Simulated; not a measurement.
**Geometry relaxation of FeH4Cl2O2 (part 1 of 3)**

- system: FeH4Cl2O2 (C2/m, 9 atoms in the cell)
- method: DFT PBE, scalar-relativistic, plane waves, PAW, spin-polarised

The structure derives from an entry of the Crystallography Open Database. It belongs to a series of runs on one base structure; here: structure reported for this formula (C2/m, No. 12).

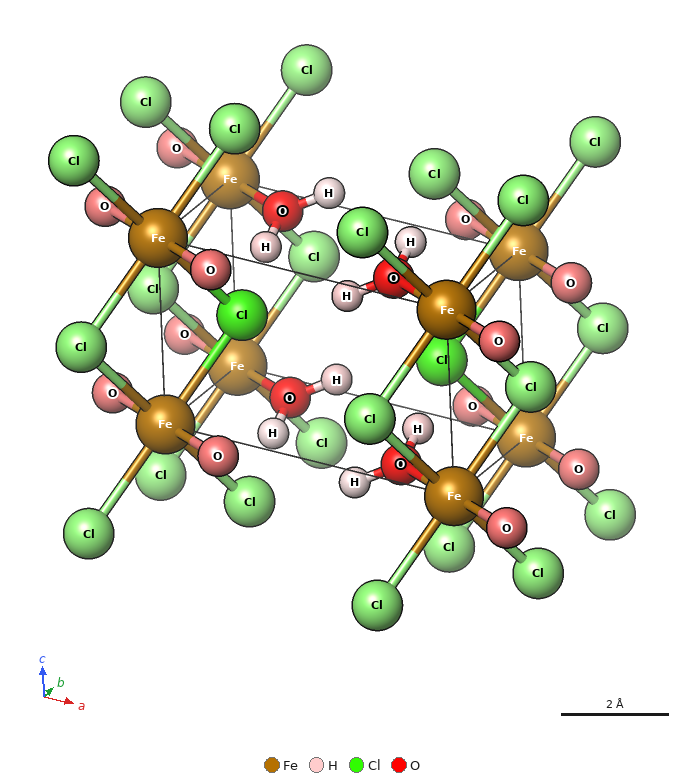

Fig. 1: The structure as given in the input (ball-and-stick view of the cell of the calculation, seen slightly off an axis; neighbours outside the cell are drawn fainter). An atom can appear more than once, as a periodic image.

### The input
```yaml
crystal:
  lattice:
    - [3.9130223409, -4.2461894082, 0.0]
    - [3.9130223409, 4.2461894082, 0.0]
    - [-0.8806401492, 0.0, 3.6140038261]
  atoms:
    - { symbol: Fe, position: [0.0, 0.0, 0.0], spin: 3.65 }
    - { symbol: H, position: [0.7789606942, 0.4030147015, 0.1509996749] }
    - { symbol: H, position: [0.5969852985, 0.2210393058, 0.8490003251] }
    - { symbol: H, position: [0.2210393058, 0.5969852985, 0.8490003251] }
    - { symbol: H, position: [0.4030147015, 0.7789606942, 0.1509996749] }
    - { symbol: Cl, position: [0.2251445511, 0.2251445511, 0.6018120549] }
    - { symbol: Cl, position: [0.7748554489, 0.7748554489, 0.3981879451] }
    - { symbol: O, position: [0.7565285695, 0.2434714305, 0.0] }
    - { symbol: O, position: [0.2434714305, 0.7565285695, 0.0] }
basis:
  ecutwfc: 420
kpoints:
  mp_grid: { grid: [6, 6, 10] }
hamiltonian:
  xc: pbe
scf:
  occupations: { method: gaussian, width: 0.01 }
output:
  forces: true
  stress: true
  eigenvalues: true
  populations: true
magnetization:
  spin_polarized: true
relax:
  adjacent_minimum: "off"
  f_tol: 0.01
  max_steps: 80
  cell: { stress_tol: 0.05 }
```

Launched with:
```bash
dft run input.yaml --threads 1 --pin off --max-ram 2560MiB --backend cpu --events-out ev --progress --plain --runs-dir out
```

### Log
```
Engine: dft, aarch64-unknown-linux-gnu
Pseudopotentials: kind: paw
Pseudopotential: Fe, paw, valence charge 16, recommended cutoff 420 eV (normal), Fe.paw
Pseudopotential: H, paw, valence charge 1, recommended cutoff 420 eV (normal), H.paw
Pseudopotential: Cl, paw, valence charge 7, recommended cutoff 420 eV (normal), Cl.paw
Pseudopotential: O, paw, valence charge 6, recommended cutoff 420 eV (normal), O.paw
Functional definition: PBE
  parameter kappa = 0.804
  parameter beta = 0.06672455060314922
  exchange = pbe_x(kappa = kappa, mu = beta*pi^2/3)
  correlation = pbe_c(beta = beta)
Crystal: 9 atoms, lattice volume = 120.096 Å³
Basis set: ecut = 420 eV, 2361 PW (Γ), exchange–correlation on 80×80×50 points (8 copies of the dense FFT grid, shifted against one another)
Bands: 34, of which v1, the nominal top of the filled ones, is band 23 counted from 1 (22 counted from 0)
Symmetry: 4 space group operations
Space group: C2/m (ITA 12), of the structure as read, at distance tolerance 4.9e-5 Å
Magnetic group: BNS 12.58 (UNI 65), of the structure as read, at distance tolerance 4.9e-5 Å
k-points: 110 of 360
Non-local potential: Fe, projectors of the file, l = 0: 3, l = 1: 2, l = 2: 3, l = 3: 1
Non-local potential: H, projectors of the file, l = 0: 2, l = 1: 1
Non-local potential: Cl, projectors of the file, l = 0: 2, l = 1: 2, l = 2: 2
Non-local potential: O, projectors of the file, l = 0: 2, l = 1: 2, l = 2: 1
PAW form: soft (Blöchl's): semilocal exchange-correlation on the pseudo side does not see the compensation charge
PAW one-centre angular grid: Fe, 590 points (default); XC on 64 Gauss nodes
PAW one-centre angular grid: H, 110 points (default); XC on 64 Gauss nodes
PAW one-centre angular grid: Cl, 110 points (default); XC on 64 Gauss nodes
PAW one-centre angular grid: O, 110 points (default); XC on 64 Gauss nodes
Initial density: superposition of atomic densities (chi_scale 0.1, normalization cell, long waves kept (reshape's long-wave potential 0.17 eV rms))
Starting moments: Σ|m| = 3.65 μB on 1 of 9 sites
Initial wavefunctions: pseudopotential atomic-orbital guess
Functional: x = pbe(κ = 0.804, μ = 0.2195149727645171), c = pbe(β = 0.06672455060314922)
SCF iter   1: F=—  HF=-7845.914442 eV  |F-HF|=—  |Δ(HF+E_count)|=         —  Δρ=1.20e-1 (↑7.91e-2 ↓1.20e-1)  dr2=5.50e1  dr2_m=6.92e-1  M=3.306 μB ∫|m|=3.306 μB  β_m=0.30  ethr=3.10e-3  ⟨swp⟩=6.3  Hψ=34555  notcnv=0
Mixer restart at iter 1: flushing history
preconditioner: auto → Kerker (q_TF=auto, 2.325 Å⁻¹)  [metal: Δε(μ)=0.001 eV  Ē_g=13.809 eV  σ=0.010 eV  W_gap=0.04  n_scr=28 (ndim 8)  ℏωp=20.9 eV  f_vac=0.059  D(μ)=25.86/eV (n_scr^D=500)]
spin=Collinear: Kerker preconditioning applied to the charge; magnetization (m = ρ↑ − ρ↓) channel mixes plain (no charge-response kernel on spin).
SCF iter   2: F=—  HF=-7842.865366 eV  |F-HF|=—  |Δ(HF+E_count)|=    3.05e0  Δρ=3.49e-2 (↑3.49e-2 ↓2.82e-2)  dr2=8.54e0  dr2_m=1.70e-1  M=4.000 μB ∫|m|=4.002 μB  β_m=0.34  ethr=3.10e-3  ⟨swp⟩=3.6  Hψ=18446  notcnv=0  defer=1268
SCF iter   3: F=—  HF=-7841.809559 eV  |F-HF|=—  |Δ(HF+E_count)|=    1.06e0  Δρ=2.00e-2 (↑2.00e-2 ↓1.94e-2)  dr2=3.43e0  dr2_m=9.43e-2  M=4.000 μB ∫|m|=4.009 μB  β_m=0.57  ethr=3.10e-3  ⟨swp⟩=2.9  Hψ=12142  notcnv=0  defer=1295
SCF iter   4: F=—  HF=-7840.991500 eV  |F-HF|=—  |Δ(HF+E_count)|=   8.18e-1  Δρ=1.41e-2 (↑7.02e-3 ↓1.41e-2)  dr2=5.14e-1  dr2_m=2.64e-2  M=4.000 μB ∫|m|=4.029 μB  β_m=0.79  ethr=3.10e-3  ⟨swp⟩=3.3  Hψ=14103  notcnv=0  defer=1285
SCF iter   5: F=—  HF=-7841.120939 eV  |F-HF|=—  |Δ(HF+E_count)|=   1.29e-1  Δρ=8.89e-3 (↑5.13e-3 ↓8.89e-3)  dr2=1.54e-1  dr2_m=1.70e-2  M=4.000 μB ∫|m|=4.027 μB  β_m=0.77  ethr=1.12e-3  ⟨swp⟩=2.7  Hψ=14367  notcnv=0  defer=1293
SCF iter   6: F=—  HF=-7841.129043 eV  |F-HF|=—  |Δ(HF+E_count)|=         —  Δρ=6.89e-3 (↑2.21e-3 ↓6.89e-3)  dr2=3.32e-2  dr2_m=1.32e-2  M=4.000 μB ∫|m|=4.026 μB  β_m=0.77  ethr=3.34e-4  ⟨swp⟩=2.2  Hψ=11959  notcnv=0  defer=1302
Mixer restart at iter 6: flushing history
SCF iter   7: F=—  HF=-7841.150389 eV  |F-HF|=—  |Δ(HF+E_count)|=   2.13e-2  Δρ=2.96e-3 (↑1.07e-3 ↓2.96e-3)  dr2=1.35e-2  dr2_m=2.14e-3  M=4.000 μB ∫|m|=4.026 μB  β_m=0.89  ethr=7.22e-5  ⟨swp⟩=2.7  Hψ=13184  notcnv=0  defer=1345
SCF iter   8: F=—  HF=-7841.155914 eV  |F-HF|=—  |Δ(HF+E_count)|=   5.53e-3  Δρ=1.04e-3 (↑8.59e-4 ↓1.04e-3)  dr2=3.51e-3  dr2_m=1.40e-4  M=4.000 μB ∫|m|=4.026 μB  β_m=0.87  ethr=2.94e-5  ⟨swp⟩=2.7  Hψ=13869  notcnv=0  defer=1345
SCF iter   9: F=—  HF=-7841.156191 eV  |F-HF|=—  |Δ(HF+E_count)|=   2.77e-4  Δρ=4.33e-4 (↑4.33e-4 ↓3.99e-4)  dr2=1.72e-3  dr2_m=1.35e-5  M=4.000 μB ∫|m|=4.026 μB  β_m=0.90  ethr=7.63e-6  ⟨swp⟩=2.0  Hψ=13077  notcnv=0  defer=1345
SCF iter  10: F=—  HF=-7841.156463 eV  |F-HF|=—  |Δ(HF+E_count)|=   2.72e-4  Δρ=3.62e-4 (↑3.62e-4 ↓2.82e-4)  dr2=5.68e-4  dr2_m=1.74e-5  M=4.000 μB ∫|m|=4.026 μB  β_m=0.78  ethr=3.73e-6  ⟨swp⟩=2.1  Hψ=12415  notcnv=0  defer=1345
SCF iter  11: F=—  HF=-7841.156468 eV  |F-HF|=—  |Δ(HF+E_count)|=   4.66e-6  Δρ=2.12e-4 (↑1.14e-4 ↓2.12e-4)  dr2=1.08e-4  dr2_m=1.06e-5  M=4.000 μB ∫|m|=4.026 μB  β_m=0.75  ethr=1.23e-6  ⟨swp⟩=2.0  Hψ=13438  notcnv=0  defer=1345
SCF iter  12: F=—  HF=-7841.156494 eV  |F-HF|=—  |Δ(HF+E_count)|=   2.64e-5  Δρ=3.84e-5 (↑2.84e-5 ↓3.84e-5)  dr2=1.40e-5  dr2_m=1.64e-7  M=4.000 μB ∫|m|=4.026 μB  β_m=0.88  ethr=2.35e-7  ⟨swp⟩=2.1  Hψ=11146  notcnv=0  defer=1345
SCF iter  13: F=—  HF=-7841.156491 eV  |F-HF|=—  |Δ(HF+E_count)|=   2.69e-6  Δρ=1.42e-5 (↑1.10e-5 ↓1.42e-5)  dr2=1.43e-6  dr2_m=3.01e-8  M=4.000 μB ∫|m|=4.026 μB  β_m=0.94  ethr=3.03e-8  ⟨swp⟩=2.5  Hψ=11320  notcnv=0  defer=1345
SCF iter  14: F=—  HF=-7841.156492 eV  |F-HF|=—  |Δ(HF+E_count)|=   5.00e-7  Δρ=7.02e-6 (↑5.29e-6 ↓7.02e-6)  dr2=3.17e-7  dr2_m=5.82e-9  M=4.000 μB ∫|m|=4.026 μB  β_m=0.97  ethr=3.12e-9  ⟨swp⟩=2.4  Hψ=11183  notcnv=0  defer=1345
SCF iter  15: F=-7841.156492 eV  HF=-7841.156492 eV  |F-HF|=6.55e-9  |Δ(HF+E_count)|=   1.25e-7  Δρ=3.37e-6 (↑2.04e-6 ↓3.37e-6)  dr2=3.63e-8  dr2_m=1.04e-9  M=4.000 μB ∫|m|=4.026 μB  ethr=2.17e-10  ⟨swp⟩=10.6  Hψ=43200  notcnv=0
SCF 1 converged in 15 iterations: F = -7841.156492 eV  dr2 = 3.63e-8
  greatest PAW one-centre occupation: 1.005 electrons in one spin orbital (limit 2), on the Fe atom at site 0 (counted from 0), in its partial waves of l = 1
relax step   1: F+E_penalty+E_count = -7841.15649189 eV  Δ(F+E_penalty+E_count) = +0.000e0 eV  max|allowed force component| = 2.944e-2 eV/Å  Δτ_max = 0.0000 Å  P = -0.084 GPa  Ω = 120.096 Å³  (15 SCF iters, dr2 threshold 1.00e-7 eV, accepted)
Crystal: 9 atoms, lattice volume = 120.161 Å³
Basis set: ecut = 420 eV, 2357 PW (Γ), exchange–correlation on 80×80×50 points (8 copies of the dense FFT grid, shifted against one another)
Initial density: handed on by an earlier stage of this run
Starting moments: Σ|m| = 3.65 μB on 1 of 9 sites; this step starts from the density that it was given
Initial wavefunctions: those handed on with the density
iter 1 solved again at ethr=3.81e-7 eV; its pass at ethr=3.10e-3 eV (dr2=1.75e-4 eV) is discarded
SCF iter   1: F=—  HF=-7841.156857 eV  |F-HF|=—  |Δ(HF+E_count)|=         —  Δρ=4.25e-4 (↑3.33e-4 ↓4.25e-4)  dr2=1.77e-4  dr2_m=2.10e-5  M=4.000 μB ∫|m|=4.026 μB  β_m=0.65  ethr=3.81e-7  ⟨swp⟩=3.0  Hψ=40764  notcnv=0
preconditioner: auto → Resta (q_TF=auto, 2.325 Å⁻¹)  ε∞=3.4  [insulator: Δε(μ)=0.182 eV  Ē_g=13.569 eV  σ=0.010 eV  W_gap=1.00  n_scr=28 (ndim 8)  ℏωp=20.9 eV  f_vac=0.161  D(μ)=0.00/eV (n_scr^D=0)  ε∞_Penn≈3.4]
spin=Collinear: Resta preconditioning applied to the charge; magnetization (m = ρ↑ − ρ↓) channel mixes plain (no charge-response kernel on spin).
SCF iter   2: F=—  HF=-7841.156910 eV  |F-HF|=—  |Δ(HF+E_count)|=   5.34e-5  Δρ=1.78e-4 (↑1.30e-4 ↓1.78e-4)  dr2=3.25e-5  dr2_m=4.57e-6  M=4.000 μB ∫|m|=4.026 μB  β_m=0.65  ethr=3.81e-7  ⟨swp⟩=2.0  Hψ=10628  notcnv=0
SCF iter   3: F=—  HF=-7841.156930 eV  |F-HF|=—  |Δ(HF+E_count)|=   1.95e-5  Δρ=4.62e-5 (↑3.17e-5 ↓4.62e-5)  dr2=4.24e-6  dr2_m=4.08e-7  M=4.000 μB ∫|m|=4.026 μB  β_m=0.65  ethr=7.06e-8  ⟨swp⟩=2.5  Hψ=12487  notcnv=0
SCF iter   4: F=—  HF=-7841.156931 eV  |F-HF|=—  |Δ(HF+E_count)|=   9.34e-7  Δρ=2.58e-5 (↑1.16e-5 ↓2.58e-5)  dr2=7.82e-7  dr2_m=1.52e-7  M=4.000 μB ∫|m|=4.026 μB  β_m=0.83  ethr=9.22e-9  ⟨swp⟩=2.0  Hψ=11165  notcnv=0
SCF iter   5: F=—  HF=-7841.156931 eV  |F-HF|=—  |Δ(HF+E_count)|=   6.70e-7  Δρ=9.68e-6 (↑3.63e-6 ↓9.68e-6)  dr2=7.24e-8  dr2_m=2.55e-8  M=4.000 μB ∫|m|=4.026 μB  β_m=0.91  ethr=1.70e-9  ⟨swp⟩=2.0  Hψ=11560  notcnv=0
SCF iter   6: F=-7841.156931 eV  HF=-7841.156931 eV  |F-HF|=1.15e-8  |Δ(HF+E_count)|=   8.91e-8  Δρ=3.25e-6 (↑3.25e-6 ↓2.97e-6)  dr2=1.38e-8  dr2_m=3.10e-9  M=4.000 μB ∫|m|=4.026 μB  ethr=1.57e-10  ⟨swp⟩=2.4  Hψ=23991  notcnv=0
SCF 2 converged in 6 iterations: F = -7841.156931 eV  dr2 = 1.38e-8
[... from here on the iterations of each SCF are left out, up to the last one ...]
relax step   2: F+E_penalty+E_count = -7841.15693140 eV  Δ(F+E_penalty+E_count) = -4.395e-4 eV  max|allowed force component| = 2.659e-2 eV/Å  Δτ_max = 0.0090 Å  P = -0.011 GPa  Ω = 120.161 Å³  energy of the carried Pulay correction = -1.342e-4 eV  (6 SCF iters, dr2 threshold 9.95e-8 eV, accepted)
Crystal: 9 atoms, lattice volume = 120.442 Å³
Basis set: ecut = 420 eV, 2369 PW (Γ), exchange–correlation on 80×80×50 points (8 copies of the dense FFT grid, shifted against one another)
preconditioner: auto → Resta (q_TF=auto, 2.324 Å⁻¹)  ε∞=3.4  [insulator: Δε(μ)=0.184 eV  Ē_g=13.571 eV  σ=0.010 eV  W_gap=1.00  n_scr=28 (ndim 8)  ℏωp=20.9 eV  f_vac=0.164  D(μ)=0.00/eV (n_scr^D=0)  ε∞_Penn≈3.4]
spin=Collinear: Resta preconditioning applied to the charge; magnetization (m = ρ↑ − ρ↓) channel mixes plain (no charge-response kernel on spin).
SCF 3 converged in 8 iterations: F = -7841.156830 eV  dr2 = 1.38e-9
relax step   3: F+E_penalty+E_count = -7841.15682951 eV  Δ(F+E_penalty+E_count) = +1.019e-4 eV  max|allowed force component| = 1.348e-2 eV/Å  Δτ_max = 0.0186 Å  P = +0.062 GPa  Ω = 120.442 Å³  energy of the carried Pulay correction = -7.178e-4 eV  (8 SCF iters, dr2 threshold 4.42e-8 eV, accepted)
Crystal: 9 atoms, lattice volume = 120.920 Å³
Basis set: ecut = 420 eV, 2371 PW (Γ), exchange–correlation on 80×80×50 points (8 copies of the dense FFT grid, shifted against one another)
preconditioner: auto → Resta (q_TF=auto, 2.322 Å⁻¹)  ε∞=3.4  [insulator: Δε(μ)=0.185 eV  Ē_g=13.562 eV  σ=0.010 eV  W_gap=1.00  n_scr=28 (ndim 8)  ℏωp=20.8 eV  f_vac=0.169  D(μ)=0.00/eV (n_scr^D=0)  ε∞_Penn≈3.4]
spin=Collinear: Resta preconditioning applied to the charge; magnetization (m = ρ↑ − ρ↓) channel mixes plain (no charge-response kernel on spin).
SCF 4 converged in 8 iterations: F = -7841.155317 eV  dr2 = 1.26e-9
relax step   4: F+E_penalty+E_count = -7841.15531745 eV  Δ(F+E_penalty+E_count) = +1.512e-3 eV  max|allowed force component| = 4.091e-2 eV/Å  Δτ_max = 0.0304 Å  P = +0.014 GPa  Ω = 120.920 Å³  energy of the carried Pulay correction = -1.709e-3 eV  (8 SCF iters, dr2 threshold 3.28e-8 eV, rejected (line search))
Crystal: 9 atoms, lattice volume = 120.843 Å³
Basis set: ecut = 420 eV, 2373 PW (Γ), exchange–correlation on 80×80×50 points (8 copies of the dense FFT grid, shifted against one another)
preconditioner: auto → Resta (q_TF=auto, 2.323 Å⁻¹)  ε∞=3.4  [insulator: Δε(μ)=0.198 eV  Ē_g=13.561 eV  σ=0.010 eV  W_gap=1.00  n_scr=28 (ndim 8)  ℏωp=20.8 eV  f_vac=0.166  D(μ)=0.00/eV (n_scr^D=0)  ε∞_Penn≈3.4]
spin=Collinear: Resta preconditioning applied to the charge; magnetization (m = ρ↑ − ρ↓) channel mixes plain (no charge-response kernel on spin).
SCF 5 converged in 11 iterations: F = -7841.156136 eV  dr2 = 5.53e-12
relax step   5: F+E_penalty+E_count = -7841.15613575 eV  Δ(F+E_penalty+E_count) = +6.938e-4 eV  max|allowed force component| = 8.601e-3 eV/Å  Δτ_max = 0.0066 Å  P = -0.029 GPa  Ω = 120.843 Å³  energy of the carried Pulay correction = -1.549e-3 eV  (11 SCF iters, accepted)
```

Cost: the PBE cell relaxation behind this (9 atoms in its input) took 9.2 min of wall time on one thread of Arm Neoverse V2, with a peak memory of 0.86 GiB. The host was shared with other jobs. The program was a development build.
